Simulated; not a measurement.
# The cluster Li3Si2 (doublet): one molecule under many settings

How do the results and run time of the cluster Li3Si2 (doublet) respond when the settings are drawn wide?

Computed with an electronic-structure code, Gaussian basis. Level: the settings change from run to run.

1 further run of the same task is left out (set aside as unsound or not needed). Runs told in other sessions of the task aren't counted.

## Step 1: The molecule

The structure was relaxed beforehand with PBE0-D4 in a triple-zeta def2 set.

5 atoms, charge 0, spin multiplicity 2.

Atoms are counted from 1 here; the program's logs count them from 0.

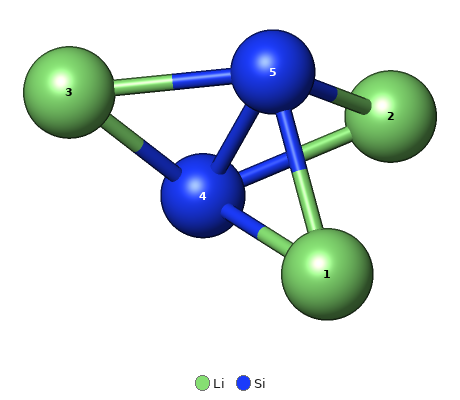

The geometry (lithium green, silicon blue); atoms are numbered from 1 in the order of the file.

## Step 2: wB97/def2-SVPD

Options: charge +1, multiplicity 1, density fitting with def2-universal-jkfit.

in.yaml reads:

```yaml
crystal:
  periodic: [false, false, false]
  atoms:
    - {symbol: Li, position_ang: [-1.027789, -1.291289, 1.100291]}
    - {symbol: Li, position_ang: [-0.203075, -1.088183, -1.840636]}
    - {symbol: Li, position_ang: [0.930729, 1.949861, 0.936612]}
    - {symbol: Si, position_ang: [-0.800888, 0.779765, -0.327998]}
    - {symbol: Si, position_ang: [1.101024, -0.350164, 0.131731]}
basis:
  gaussian: {orbitals: def2-SVPD, fitting: {mean_field: def2-universal-jkfit}}
total_charge: 1
hamiltonian: {xc: {name: wB97}}
```

Command:

```bash
dft run in.yaml --threads 4 --pin off --events-out ev --progress --plain --max-ram 3916MiB
```

Output:

```text
Functional definition: wB97
  name "wB97"
  cite "Chai & Head-Gordon, J. Chem. Phys. 128, 084106 (2008) doi:10.1063/1.2834918"
  cite "Becke, J. Chem. Phys. 107, 8554 (1997) doi:10.1063/1.475007"
  parameter omega = 0.4/bohr
  parameter cx1 = 1.13116
  parameter cx2 = -2.74915
  parameter cx3 = 12.0900
  parameter cx4 = -5.71642
  parameter css1 = -2.55352
  parameter css2 = 11.8926
  parameter css3 = -26.9452
  parameter css4 = 17.0927
  parameter cos1 = 3.99051
  parameter cos2 = -17.0066
  parameter cos3 = 1.07292
  parameter cos4 = 8.88211
  # The coefficients of nought are those of the uniform gas.
  exchange = spin_sum(e_x_unif_sr(omega)*poly(b97_u_x, 1, cx1, cx2, cx3, cx4)) + exact_x_lr(omega)
  correlation = spin_sum(e_c_pw_same_spin*poly(b97_u_same, 1, css1, css2, css3, css4))
      + integral(e_c_pw_opposite_spin*poly(b97_u_opposite, 1, cos1, cos2, cos3, cos4))
409 factors; integrals over basis functions are off by at most 3.3e-2 eV
409 factors; integrals over basis functions are off by at most 3.5e-3 eV
mean field evaluation 1: about -16353.6445 eV, gradient 2.7e1 eV
mean field evaluation 2: about -16356.1554 eV, gradient 1.1e1 eV
mean field evaluation 4: about -16356.6260 eV, gradient 2.9e-1 eV
mean field evaluation 8: about -16356.6316 eV, gradient 3.2e-2 eV
mean field evaluation 16: about -16356.6316 eV, gradient 5.3e-5 eV
mean field -16356.63163134 eV, -601.0951255287 hartree, gradient 5.3e-5 eV, S^2 0.000000; 0 other end points of the search recorded, 0 dependent functions left out
reference -16356.63160305 eV, -601.0951244890 hartree; 18, 18 occupied and 66, 66 virtual orbitals, 409 factors
Total energy: -16356.63160305 eV, -601.0951244890 hartree
```

Wall time 2 s (4 threads of Arm Neoverse V1, shared host).

## Step 3: RPBE/aug-cc-pVDZ

Options: multiplicity 4, restricted open-shell orbitals, coordinates scaled by 1.12, finite nuclei, the search for lower states set to off.

in.yaml reads:

```yaml
crystal:
  periodic: [false, false, false]
  atoms:
    - {symbol: Li, position_ang: [-1.151124, -1.446243, 1.232326]}
    - {symbol: Li, position_ang: [-0.227444, -1.218765, -2.061513]}
    - {symbol: Li, position_ang: [1.042416, 2.183844, 1.049005]}
    - {symbol: Si, position_ang: [-0.896995, 0.873337, -0.367358]}
    - {symbol: Si, position_ang: [1.233147, -0.392184, 0.147539]}
basis:
  gaussian: {orbitals: aug-cc-pVDZ, nuclear_model: gaussian}
magnetization: {spin_polarized: false, initial_magnetization: 3}
hamiltonian: {xc: {name: RPBE}}
scf: {lower_state_search: off}
```

The command is unchanged.

Output (excerpt; [...] marks lines left out):

```text
Functional definition: RPBE
  name "RPBE"
  cite "Hammer, Hansen & Nørskov, Phys. Rev. B 59, 7413 (1999) doi:10.1103/PhysRevB.59.7413"
  cite "Perdew, Burke & Ernzerhof, Phys. Rev. Lett. 77, 3865 (1996) doi:10.1103/PhysRevLett.77.3865"
[...]
1148 factors; their error is unknown
[...]
mean field -16366.13109090 eV, -601.4442242284 hartree, gradient 1.0e-6 eV, S^2 3.750000; 0 other end points of the search recorded, 0 dependent functions left out
reference -16366.13116652 eV, -601.4442270073 hartree; 20, 17 occupied and 103, 106 virtual orbitals, 1148 factors
Total energy: -16366.13116652 eV, -601.4442270073 hartree
Checks for a lower state left out: stability, starts, cluster_reference, orbital_swaps, neighbouring_geometries, increment
```

Wall time 2.6 s (4 threads of Arm Neoverse V1, shared host).

## Step 4: SPW92/cc-pVDZ

Options: multiplicity 4, high accuracy, the search for lower states set to off.

in.yaml reads:

```yaml
crystal:
  periodic: [false, false, false]
  atoms:
    - {symbol: Li, position_ang: [-1.027789, -1.291289, 1.100291]}
    - {symbol: Li, position_ang: [-0.203075, -1.088183, -1.840636]}
    - {symbol: Li, position_ang: [0.930729, 1.949861, 0.936612]}
    - {symbol: Si, position_ang: [-0.800888, 0.779765, -0.327998]}
    - {symbol: Si, position_ang: [1.101024, -0.350164, 0.131731]}
basis:
  gaussian: {orbitals: cc-pVDZ}
magnetization: {spin_polarized: true, initial_magnetization: 3}
hamiltonian: {xc: {name: SPW92}}
accuracy: high
scf: {lower_state_search: off}
```

Same command.

Output (excerpt; [...] marks lines left out):

```text
Functional definition: SPW92
  name "SPW92"
  cite "Dirac, Proc. Camb. Phil. Soc. 26, 376 (1930) doi:10.1017/S0305004100016108"
  cite "Slater, Phys. Rev. 81, 385 (1951) doi:10.1103/PhysRev.81.385"
  cite "Perdew & Wang, Phys. Rev. B 45, 13244 (1992) doi:10.1103/PhysRevB.45.13244"
[...]
1774 factors; integrals over basis functions are off by at most 3.3e-9 eV
[...]
mean field -16293.39634981 eV, -598.7712717946 hartree, gradient 2.3e-8 eV, S^2 3.755709; 0 other end points of the search recorded, 0 dependent functions left out
reference -16293.39635383 eV, -598.7712719426 hartree; 20, 17 occupied and 58, 61 virtual orbitals, 1774 factors
Total energy: -16293.39635383 eV, -598.7712719426 hartree
Checks for a lower state left out: stability, starts, cluster_reference, orbital_swaps, neighbouring_geometries, increment
```

Wall time 1.8 s (4 threads of Arm Neoverse V1, shared host).

⟨S²⟩ 3.756.

## Step 5: revPBE/6-31G*

This run has atoms shaken by 0.08 Å, finite nuclei.

in.yaml reads:

```yaml
crystal:
  periodic: [false, false, false]
  atoms:
    - {symbol: Li, position_ang: [-1.025489, -1.321509, 1.189380]}
    - {symbol: Li, position_ang: [-0.188090, -1.178747, -1.942383]}
    - {symbol: Li, position_ang: [0.990472, 2.034020, 0.825862]}
    - {symbol: Si, position_ang: [-0.830589, 0.827220, -0.361173]}
    - {symbol: Si, position_ang: [1.144633, -0.435945, 0.172505]}
basis:
  gaussian: {orbitals: "6-31G*", nuclear_model: gaussian}
magnetization: {spin_polarized: true, initial_magnetization: 1}
hamiltonian: {xc: {name: revPBE}}
scf: {omitted_lower_state_checks: [starts]}
output: {forces: true}
```

Launched as before.

Output (excerpt; [...] marks lines left out):

```text
Functional definition: revPBE
  name "revPBE"
  cite "Zhang & Yang, Phys. Rev. Lett. 80, 890 (1998) doi:10.1103/PhysRevLett.80.890"
  cite "Perdew, Burke & Ernzerhof, Phys. Rev. Lett. 77, 3865 (1996) doi:10.1103/PhysRevLett.77.3865"
[...]
753 factors; their error is unknown
[...]
mean field -16364.18519097 eV, -601.3727137252 hartree, gradient 2.1e-5 eV, S^2 0.755415; 0 other end points of the search recorded, 0 dependent functions left out
[...]
reference -16364.18524657 eV, -601.3727157682 hartree; 19, 18 occupied and 64, 65 virtual orbitals, 753 factors
Total energy: -16364.18524657 eV, -601.3727157682 hartree
Atom 0 at    -1.025489    -1.321509     1.189380 Å, force     0.029376     0.098308    -0.146892 eV/Å
Atom 1 at    -0.188090    -1.178747    -1.942383 Å, force     0.005550     0.199911     0.338219 eV/Å
Atom 2 at     0.990472     2.034020     0.825862 Å, force     0.016519    -0.162077    -0.033277 eV/Å
Atom 3 at    -0.830589     0.827220    -0.361173 Å, force     0.528993    -0.573936     0.064062 eV/Å
Atom 4 at     1.144633    -0.435945     0.172505 Å, force    -0.580439     0.437794    -0.222112 eV/Å
Dipole moment:    -0.264019    -0.382886     0.138298 e Å
Checks for a lower state left out: starts
```

Wall time 1.8 s (4 threads of Arm Neoverse V1, shared host).

Largest force 0.783 eV/Å, dipole 2.33 D, ⟨S²⟩ 0.755.

## Step 6: The runs in one table

| level | charge | multiplicity | geometry | functions | energy (eV) | time |
| --- | --- | --- | --- | --- | --- | --- |
| wB97/def2-SVPD | 1 | 1 | relaxed | 84 | -16356.632 | 2 s |
| RPBE/aug-cc-pVDZ | 0 | 4 | scaled | 123 | -16366.131 | 2.6 s |
| SPW92/cc-pVDZ | 0 | 4 | relaxed | 78 | -16293.396 | 1.8 s |
| revPBE/6-31G* | 0 | 2 | shaken | 83 | -16364.185 | 1.8 s |

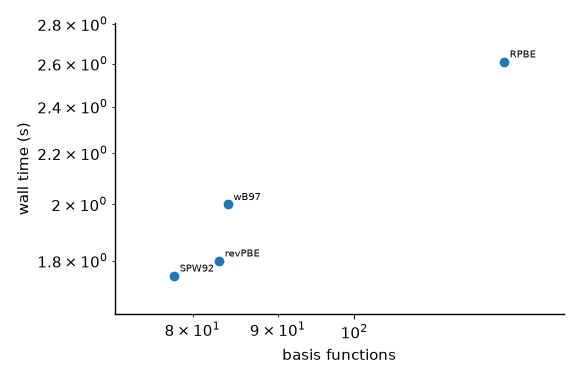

Wall time against the number of basis functions (shared host).

## Step 7: What came out

| quantity | value |
| --- | --- |
| runs | 4 |
| quickest | SPW92/cc-pVDZ, 1.8 s |
| slowest | RPBE/aug-cc-pVDZ, 2.6 s |

In words: The runs differ in state or geometry as well as level, so their energies can't be set against each other. The times lie within a factor of two.
